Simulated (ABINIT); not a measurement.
## AlN: electron–phonon self-energy of the band edges in ABINIT

Aim: the zero-point and thermal shift of the gap of AlN in non-adiabatic Allen–Heine–Cardona theory.

Method: DFT LDA, scalar-relativistic, plane waves, PseudoDojo norm-conserving pseudopotentials, in ABINIT 10.8.3.

The database entry behind the starting cell differs from later determinations by our own check (inner coordinate u about 0.002 short), so it need not match the best structure at ambient conditions.

## Step 1: Starting point

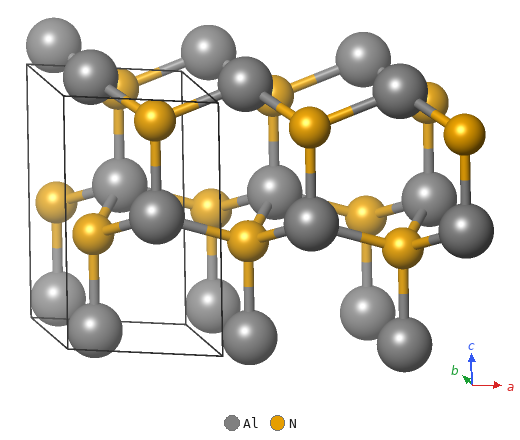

The cell as given, slightly off an axis (aluminium grey, nitrogen orange). 3×2×1 cells are drawn. Some periodic images of atoms are drawn too.

## Step 2: Ground state

The ground state, with its potential written out for the Sternheimer part of the self-energy.

gs.abi

```
# ground state
tolvrs 1.0d-16
prtden 1
prtwf 1

# basis, mesh and filling
ecut 42.0
ngkpt 8 8 4
nshiftk 1
shiftk 0.0 0.0 0.0
istwfk *1
occopt 1
nband 8
nstep 100
diemac 9.0
prtebands 0
prtgsr 0

# cell and atoms
acell 3*1.0 Angstrom
rprim 
    3.113 0.0 0.0
    -1.5565 2.69593708 0.0
    0.0 0.0 4.981
ntypat 2
znucl 13 7
natom 4
typat 1 1 2 2
xred 
    0.33333333 0.66666667 0.0
    0.66666667 0.33333333 0.5
    0.33333333 0.66666667 0.38
    0.66666667 0.33333333 0.88
pp_dirpath "./pseudo"
pseudos "Al.upf, N.upf"

prtpot 1
```

Run with:

```bash
$ OMP_NUM_THREADS=1 mpirun -n 4 abinit gs.abi > gs.log
```

Numbers of over 12 decimals in the logs are rounded to 6 here.

Output:

```text
- input  file    -> gs.abi
- output file    -> gs.abo
- root for input  files -> gsi
- root for output files -> gso

 Symmetries : space group P6_3 m c (#186); Bravais hP (primitive hexag.)
================================================================================
 Values of the parameters that define the memory need of the present run
     intxc =       0    ionmov =       0      iscf =       7    lmnmax =       6
     lnmax =       6     mgfft =      60  mpssoang =       3    mqgrid =    3001
[...]
xangst     -3.4573377293E-17  1.7972913867E+00  0.0000000000E+00
[...]
xcart     -6.5334214331E-17  3.3963884893E+00  0.0000000000E+00
[...]
xred      3.3333333333E-01  6.6666666667E-01  0.0000000000E+00
[...]
3.3333333333E-01  6.6666666667E-01  3.8000000000E-01
                       6.6666666667E-01  3.3333333333E-01  8.8000000000E-01
            znucl       13.00000    7.00000

================================================================================
[key lines of the parts left out:]
pressure_GPa:  -5.8401E+00
```

Wall time 11 s (4 MPI ranks of Arm Neoverse V1, shared host); peak memory 0.08 GiB.

This step gave:

| Property | Result |
| --- | --- |
| free energy | -698.9673 eV |
| volume per atom | 10.45 Å³ |
| pressure | -5.840 GPa |

Forces of up to 0.11 eV/Å remain, so this geometry is not at rest at this level. At -5.8 GPa the cell is away from the equilibrium volume of this level: left free, it would shrink.

## Step 3: Phonons and first-order potentials

Phonons and first-order potentials on the 4×4×2 mesh, with the field response for the long-range dipole terms.

dfpt.abi

```
ndtset 9

# common to the responses
getwfk_filepath "gso_WFK"
nqpt 1
kptopt 3
rfphon 1
rfatpol 1 4
rfdir 1 1 1
tolvrs 1.0d-08
prtpot 1
prtwf 0
prepgkk 0

# d/dk
qpt1 0.0 0.0 0.0
kptopt1 2
rfphon1 0
rfelfd1 2
iscf1 -3
tolvrs1 0.0
tolwfr1 1.0d-18
prtwf1 1
prtpot1 0

# zone centre: displacements and field
qpt2 0.0 0.0 0.0
kptopt2 2
rfelfd2 3
getddk2 1

# the other wavevectors
qpt3 0.25 0.0 0.0
qpt4 0.5 0.0 0.0
qpt5 0.25 0.25 0.0
qpt6 0.0 0.0 0.5
qpt7 0.25 0.0 0.5
qpt8 0.5 0.0 0.5
qpt9 0.25 0.25 0.5
getwfq_filepath3 "gso_WFK"
getwfq_filepath4 "gso_WFK"
getwfq_filepath5 "gso_WFK"
getwfq_filepath6 "gso_WFK"
getwfq_filepath7 "gso_WFK"
getwfq_filepath8 "gso_WFK"
getwfq_filepath9 "gso_WFK"

# basis, mesh and filling
ecut 42.0
ngkpt 8 8 4
nshiftk 1
shiftk 0.0 0.0 0.0
istwfk *1
occopt 1
nband 8
nstep 100
diemac 9.0
prtebands 0
prtgsr 0

# cell and atoms
acell 3*1.0 Angstrom
rprim 
    3.113 0.0 0.0
    -1.5565 2.69593708 0.0
    0.0 0.0 4.981
ntypat 2
znucl 13 7
natom 4
typat 1 1 2 2
xred 
    0.33333333 0.66666667 0.0
    0.66666667 0.33333333 0.5
    0.33333333 0.66666667 0.38
    0.66666667 0.33333333 0.88
pp_dirpath "./pseudo"
pseudos "Al.upf, N.upf"
```

Run with:

```bash
$ OMP_NUM_THREADS=1 mpirun -n 4 abinit dfpt.abi > dfpt.log
```

Output:

```text
- input  file    -> dfpt.abi
- output file    -> dfpt.abo
- root for input  files -> dfpti
- root for output files -> dfpto

 DATASET    1 : space group P6_3 m c (#186); Bravais hP (primitive hexag.)
================================================================================
 Values of the parameters that define the memory need for DATASET  1 (RF).
     intxc =       0      iscf =      -3    lmnmax =       6     lnmax =       6
     mgfft =      60  mpssoang =       3    mqgrid =    3001     natom =       4
[...]
[...]
                       outvars : Printing only first  50 k-points.
           xangst     -3.4573377293E-17  1.7972913867E+00  0.0000000000E+00
[...]
xcart     -6.5334214331E-17  3.3963884893E+00  0.0000000000E+00
[...]
xred      3.3333333333E-01  6.6666666667E-01  0.0000000000E+00
[...]
3.3333333333E-01  6.6666666667E-01  3.8000000000E-01
                       6.6666666667E-01  3.3333333333E-01  8.8000000000E-01
            znucl       13.00000    7.00000

================================================================================
```

The job ended after 42 min (4 MPI ranks; peak memory 0.2 GiB; 2.8 h of CPU time).

ε∞:

```
4.41 0.00 0.00
0.00 4.41 0.00
0.00 0.00 4.60
```

The principal values of the ε∞ are 4.41, 4.41 and 4.60.

## Step 4: Bands for the sum, k-mesh 4×4×2

The sum over wavevectors needs wavefunctions at k + q, with a few empty bands.

nscf4_18.abi

```
# bands on the mesh of the sum
iscf -2
getden_filepath "gso_DEN"
tolwfr 1.0d-16
nbdbuf 4
prtwf 1

# basis, mesh and filling
ecut 42.0
ngkpt 4 4 2
nshiftk 1
shiftk 0.0 0.0 0.0
istwfk *1
occopt 1
nband 22
nstep 100
diemac 9.0
prtebands 0
prtgsr 0

# cell and atoms
acell 3*1.0 Angstrom
rprim 
    3.113 0.0 0.0
    -1.5565 2.69593708 0.0
    0.0 0.0 4.981
ntypat 2
znucl 13 7
natom 4
typat 1 1 2 2
xred 
    0.33333333 0.66666667 0.0
    0.66666667 0.33333333 0.5
    0.33333333 0.66666667 0.38
    0.66666667 0.33333333 0.88
pp_dirpath "./pseudo"
pseudos "Al.upf, N.upf"
```

Run with:

```bash
$ OMP_NUM_THREADS=1 mpirun -n 4 abinit nscf4_18.abi > nscf4_18.log
```

Output:

```text
- input  file    -> nscf4_18.abi
- output file    -> nscf4_18.abo
- root for input  files -> nscf4_18i
- root for output files -> nscf4_18o

 Symmetries : space group P6_3 m c (#186); Bravais hP (primitive hexag.)
================================================================================
 Values of the parameters that define the memory need of the present run
     intxc =       0    ionmov =       0      iscf =      -2    lmnmax =       6
     lnmax =       6     mgfft =      60  mpssoang =       3    mqgrid =    3001
[...]
0.09375    0.18750
           xangst     -3.4573377293E-17  1.7972913867E+00  0.0000000000E+00
[...]
xcart     -6.5334214331E-17  3.3963884893E+00  0.0000000000E+00
[...]
xred      3.3333333333E-01  6.6666666667E-01  0.0000000000E+00
[...]
3.3333333333E-01  6.6666666667E-01  3.8000000000E-01
                       6.6666666667E-01  3.3333333333E-01  8.8000000000E-01
            znucl       13.00000    7.00000

================================================================================
```

Wall time 5.8 s (4 MPI ranks); peak memory 0.07 GiB.

Numbers from this step:

```
gap on the mesh of this run : 4.256 eV
```

## Step 5: The electron–phonon self-energy, k-mesh 4×4×2, fine mesh 4×4×2

The Fan–Migdal and Debye–Waller terms at the band edges. High empty bands enter by the Sternheimer equation, and the divergence of polar coupling at the zone centre is integrated analytically.

eph_q4.abi

```
# electron-phonon self-energy
optdriver 7
eph_task 4
getddb_filepath "merged_DDB"
getdvdb_filepath "merged_DVDB"
getwfk_filepath "nscf4_18o_WFK"
getpot_filepath "gso_POT"
ddb_ngqpt 4 4 2
eph_ngqpt_fine 4 4 2
eph_stern 1
eph_intmeth 1
zcut 0.01 eV
tmesh 0.0 100.0 9
gw_qprange 0
symsigma 1
eph_frohl_ntheta 12
nfreqsp 241
freqspmax 2.4 eV
prtphdos 0
mixprec 1
boxcutmin 1.1
tolwfr 1.0d-14

# basis, mesh and filling
ecut 42.0
ngkpt 4 4 2
nshiftk 1
shiftk 0.0 0.0 0.0
istwfk *1
occopt 1
nband 18
nstep 100
diemac 9.0
prtebands 0
prtgsr 0

# cell and atoms
acell 3*1.0 Angstrom
rprim 
    3.113 0.0 0.0
    -1.5565 2.69593708 0.0
    0.0 0.0 4.981
ntypat 2
znucl 13 7
natom 4
typat 1 1 2 2
xred 
    0.33333333 0.66666667 0.0
    0.66666667 0.33333333 0.5
    0.33333333 0.66666667 0.38
    0.66666667 0.33333333 0.88
pp_dirpath "./pseudo"
pseudos "Al.upf, N.upf"
```

mrgddb.in

```
merged_DDB
merged
8
dfpto_DS2_DDB
dfpto_DS3_DDB
dfpto_DS4_DDB
dfpto_DS5_DDB
dfpto_DS6_DDB
dfpto_DS7_DDB
dfpto_DS8_DDB
dfpto_DS9_DDB
```

mrgdv.in

```
merged_DVDB
merged
40
dfpto_DS2_POT1
dfpto_DS2_POT3
dfpto_DS2_POT7
dfpto_DS2_POT9
dfpto_DS3_POT1
dfpto_DS3_POT2
dfpto_DS3_POT3
dfpto_DS3_POT7
dfpto_DS3_POT8
dfpto_DS3_POT9
dfpto_DS4_POT1
dfpto_DS4_POT2
dfpto_DS4_POT3
dfpto_DS4_POT7
dfpto_DS4_POT8
dfpto_DS4_POT9
dfpto_DS5_POT1
dfpto_DS5_POT3
dfpto_DS5_POT7
dfpto_DS5_POT9
dfpto_DS6_POT1
dfpto_DS6_POT3
dfpto_DS6_POT7
dfpto_DS6_POT9
dfpto_DS7_POT1
dfpto_DS7_POT2
dfpto_DS7_POT3
dfpto_DS7_POT7
dfpto_DS7_POT8
dfpto_DS7_POT9
dfpto_DS8_POT1
dfpto_DS8_POT2
dfpto_DS8_POT3
dfpto_DS8_POT7
dfpto_DS8_POT8
dfpto_DS8_POT9
dfpto_DS9_POT1
dfpto_DS9_POT3
dfpto_DS9_POT7
dfpto_DS9_POT9
```

Run with:

```bash
$ OMP_NUM_THREADS=1 mpirun -n 4 abinit eph_q4.abi > eph_q4.log
```

Output:

```text
- input  file    -> eph_q4.abi
- output file    -> eph_q4.abo
- root for input  files -> eph_q4i
- root for output files -> eph_q4o

 Symmetries : space group P6_3 m c (#186); Bravais hP (primitive hexag.)
================================================================================
 Values of the parameters that define the memory need of the present run
     intxc =       0    ionmov =       0      iscf =       7    lmnmax =       6
     lnmax =       6     mgfft =      32  mpssoang =       3    mqgrid =    3001
[...]
typat      1  1  2  2
           xangst     -3.4573377293E-17  1.7972913867E+00  0.0000000000E+00
[...]
xcart     -6.5334214331E-17  3.3963884893E+00  0.0000000000E+00
[...]
xred      3.3333333333E-01  6.6666666667E-01  0.0000000000E+00
[...]
3.3333333333E-01  6.6666666667E-01  3.8000000000E-01
                       6.6666666667E-01  3.3333333333E-01  8.8000000000E-01
             zcut      3.67493222E-04 Hartree
            znucl       13.00000    7.00000

================================================================================
```

It took 4.5 s on 4 MPI ranks; peak memory 0.09 GiB; 18 s of CPU time.

Bands 1 to 8 are filled. Self energy, by row:

```csv
T (K),k1,k2,k3,band,E_KS (eV),E_QP (eV),E_QP - E_KS (eV),Re Sigma(E_KS) (eV),Im Sigma(E_KS) (eV),Z,Fan-Migdal (eV),Debye-Waller (eV)
0,0,0,0,8,5.658,5.879,0.221,0.264,-0.001,0.835,-2.327,2.591
0,0,0,0,9,9.914,9.64,-0.274,-0.283,0,0.971,-0.524,0.242
300,0,0,0,8,5.658,5.889,0.23,0.283,-0.001,0.814,-3.215,3.498
300,0,0,0,9,9.914,9.615,-0.299,-0.311,0,0.964,-0.64,0.329
600,0,0,0,8,5.658,5.91,0.252,0.339,-0.002,0.743,-5.253,5.592
600,0,0,0,9,9.914,9.55,-0.365,-0.386,-0.001,0.944,-0.914,0.528
```

Non-adiabatic Allen-Heine-Cardona theory, fixed cell. The shift of the fundamental gap, on the mass shell by temperature:

```csv
temperature (K),"shift of the fundamental gap, on the mass shell (meV)"
0,-547
100,-549
200,-564
300,-594
400,-632
500,-677
600,-725
700,-775
800,-828
```

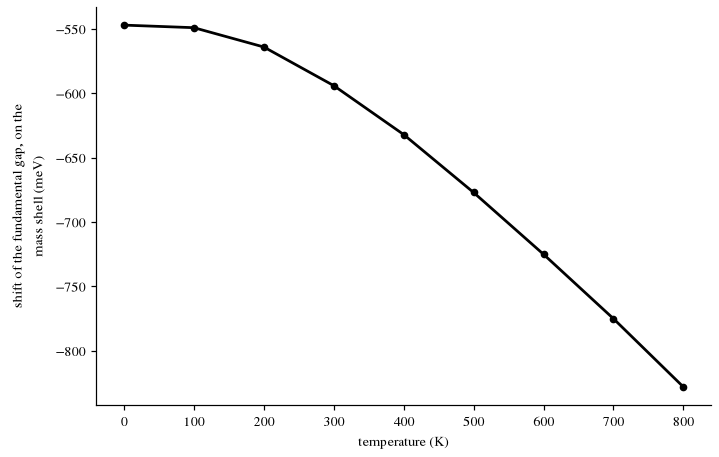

Shift of the fundamental gap, on the mass shell against temperature.

## Step 6: The electron–phonon self-energy, k-mesh 8×8×4, fine mesh 8×8×4

A denser mesh for the sum, with the potentials interpolated from the coarse one.

eph_q8.abi, as its differences from eph_q4.abi of step 5:

```diff
@@ -5,6 +5,6 @@
 getdvdb_filepath "merged_DVDB"
-getwfk_filepath "nscf4_18o_WFK"
+getwfk_filepath "nscf8_18o_WFK"
 getpot_filepath "gso_POT"
 ddb_ngqpt 4 4 2
-eph_ngqpt_fine 4 4 2
+eph_ngqpt_fine 8 8 4
 eph_stern 1
@@ -25,3 +25,3 @@
 ecut 42.0
-ngkpt 4 4 2
+ngkpt 8 8 4
 nshiftk 1
```

Run with:

```bash
$ OMP_NUM_THREADS=1 mpirun -n 4 abinit eph_q8.abi > eph_q8.log
```

Output:

```text
- input  file    -> eph_q8.abi
- output file    -> eph_q8.abo
- root for input  files -> eph_q8i
- root for output files -> eph_q8o

 Symmetries : space group P6_3 m c (#186); Bravais hP (primitive hexag.)
================================================================================
 Values of the parameters that define the memory need of the present run
     intxc =       0    ionmov =       0      iscf =       7    lmnmax =       6
     lnmax =       6     mgfft =      32  mpssoang =       3    mqgrid =    3001
[...]
typat      1  1  2  2
           xangst     -3.4573377293E-17  1.7972913867E+00  0.0000000000E+00
[...]
xcart     -6.5334214331E-17  3.3963884893E+00  0.0000000000E+00
[...]
xred      3.3333333333E-01  6.6666666667E-01  0.0000000000E+00
[...]
3.3333333333E-01  6.6666666667E-01  3.8000000000E-01
                       6.6666666667E-01  3.3333333333E-01  8.8000000000E-01
             zcut      3.67493222E-04 Hartree
            znucl       13.00000    7.00000

================================================================================
```

Run time: 8.1 s. Hardware: 4 MPI ranks; peak memory 0.12 GiB.

Bands 1 to 8 are filled; E_QP and Z are left blank where the level sits near a pole and the linearised equation fails. Self energy, by row:

```csv
T (K),k1,k2,k3,band,E_KS (eV),E_QP (eV),E_QP - E_KS (eV),Re Sigma(E_KS) (eV),Im Sigma(E_KS) (eV),Z,Fan-Migdal (eV),Debye-Waller (eV)
0,0,0,0,8,5.658,5.888,0.23,0.323,-0.004,0.712,-2.337,2.659
0,0,0,0,9,9.914,9.716,-0.199,-0.207,0,0.957,-0.455,0.248
300,0,0,0,8,5.658,5.889,0.23,0.384,-0.008,0.6,-3.42,3.804
300,0,0,0,9,9.914,9.69,-0.224,-0.236,-0.001,0.947,-0.591,0.355
600,0,0,0,8,5.658,-,-,0.507,-0.036,-,-5.69,6.197
600,0,0,0,9,9.914,9.623,-0.291,-0.316,-0.001,0.92,-0.895,0.579
```

Non-adiabatic Allen-Heine-Cardona theory, fixed cell. Table of shift of the fundamental gap, on the mass shell by temperature:

```csv
temperature (K),"shift of the fundamental gap, on the mass shell (meV)"
0,-530
100,-536
200,-568
300,-620
400,-683
500,-751
600,-823
700,-896
800,-970
```

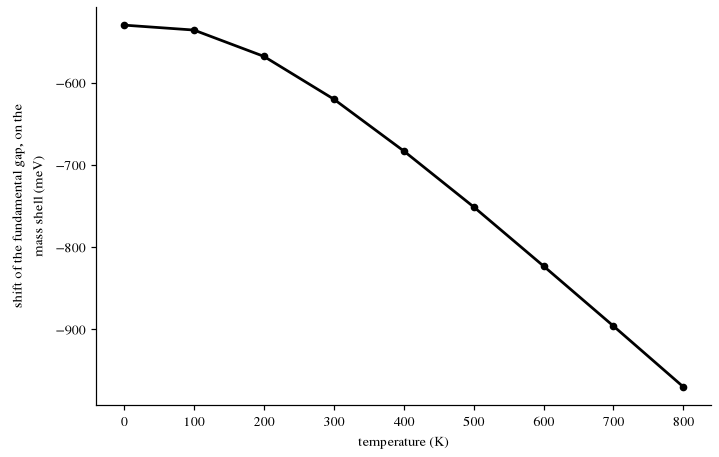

Shift of the fundamental gap, on the mass shell, plotted against temperature.

On the mass shell the zero-point shift moves by +17 meV from the mesh before.

## Step 7: Self-energy, k-mesh 12×12×6, fine mesh 12×12×6

A denser mesh for the sum, with the potentials interpolated from the coarse one.

eph_q12.abi, as its differences from eph_q8.abi of step 6:

```diff
@@ -5,6 +5,6 @@
 getdvdb_filepath "merged_DVDB"
-getwfk_filepath "nscf8_18o_WFK"
+getwfk_filepath "nscf12_18o_WFK"
 getpot_filepath "gso_POT"
 ddb_ngqpt 4 4 2
-eph_ngqpt_fine 8 8 4
+eph_ngqpt_fine 12 12 6
 eph_stern 1
@@ -25,3 +25,3 @@
 ecut 42.0
-ngkpt 8 8 4
+ngkpt 12 12 6
 nshiftk 1
```

Run with:

```bash
$ OMP_NUM_THREADS=1 mpirun -n 4 abinit eph_q12.abi > eph_q12.log
```

Output:

```text
- input  file    -> eph_q12.abi
- output file    -> eph_q12.abo
- root for input  files -> eph_q12i
- root for output files -> eph_q12o

 Symmetries : space group P6_3 m c (#186); Bravais hP (primitive hexag.)
================================================================================
 Values of the parameters that define the memory need of the present run
     intxc =       0    ionmov =       0      iscf =       7    lmnmax =       6
     lnmax =       6     mgfft =      32  mpssoang =       3    mqgrid =    3001
[...]
typat      1  1  2  2
           xangst     -3.4573377293E-17  1.7972913867E+00  0.0000000000E+00
[...]
xcart     -6.5334214331E-17  3.3963884893E+00  0.0000000000E+00
[...]
xred      3.3333333333E-01  6.6666666667E-01  0.0000000000E+00
[...]
3.3333333333E-01  6.6666666667E-01  3.8000000000E-01
                       6.6666666667E-01  3.3333333333E-01  8.8000000000E-01
             zcut      3.67493222E-04 Hartree
            znucl       13.00000    7.00000

================================================================================
```

Run time: 13 s. Hardware: 4 MPI ranks; peak memory 0.16 GiB.

Bands 1 to 8 are filled; E_QP and Z are left blank where the level sits near a pole and the linearised equation fails. Self energy, by row:

```csv
T (K),k1,k2,k3,band,E_KS (eV),E_QP (eV),E_QP - E_KS (eV),Re Sigma(E_KS) (eV),Im Sigma(E_KS) (eV),Z,Fan-Migdal (eV),Debye-Waller (eV)
0,0,0,0,8,5.658,5.864,0.206,0.317,-0.005,0.648,-2.356,2.673
0,0,0,0,9,9.914,9.738,-0.176,-0.187,-0.001,0.94,-0.436,0.249
300,0,0,0,8,5.658,5.876,0.218,0.399,-0.009,0.546,-3.511,3.909
300,0,0,0,9,9.914,9.713,-0.201,-0.217,-0.001,0.928,-0.582,0.365
600,0,0,0,8,5.658,-,-,0.586,-0.022,-,-5.821,6.407
600,0,0,0,9,9.914,9.646,-0.268,-0.3,-0.001,0.893,-0.899,0.599
```

Non-adiabatic Allen-Heine-Cardona theory, fixed cell. Shift of the fundamental gap, on the mass shell against temperature:

```csv
temperature (K),"shift of the fundamental gap, on the mass shell (meV)"
0,-504
100,-513
200,-552
300,-616
400,-697
500,-788
600,-886
700,-989
800,-1095
```

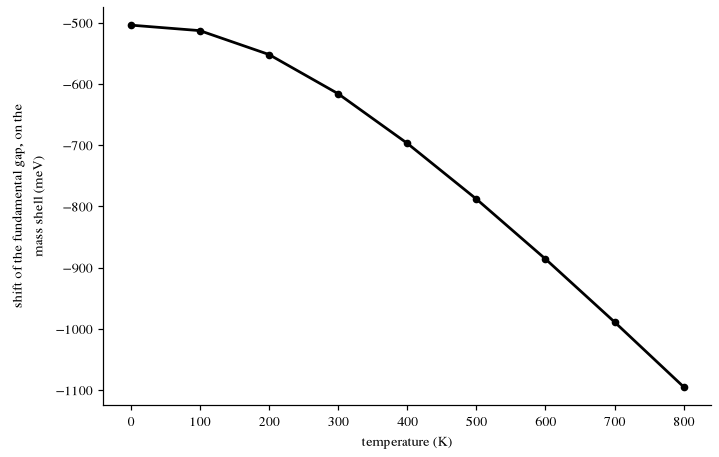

Shift of the fundamental gap, on the mass shell, plotted against temperature.

On the mass shell the zero-point shift moves by +26 meV from the mesh before.

(Continued in part 2 of 3.)

[Launcher and loader lines and one remark on files are left out of these logs.]

[Logs are printed without paths, hosts, clocks, repeated set-up lines and the standing remarks that a program may print on its own settings, such as how far it seeks lower states.]

[Hosts, paths, dates, database ids (printed as entryN), source tags and the programs' standing remarks are cut or masked in the printed files.]
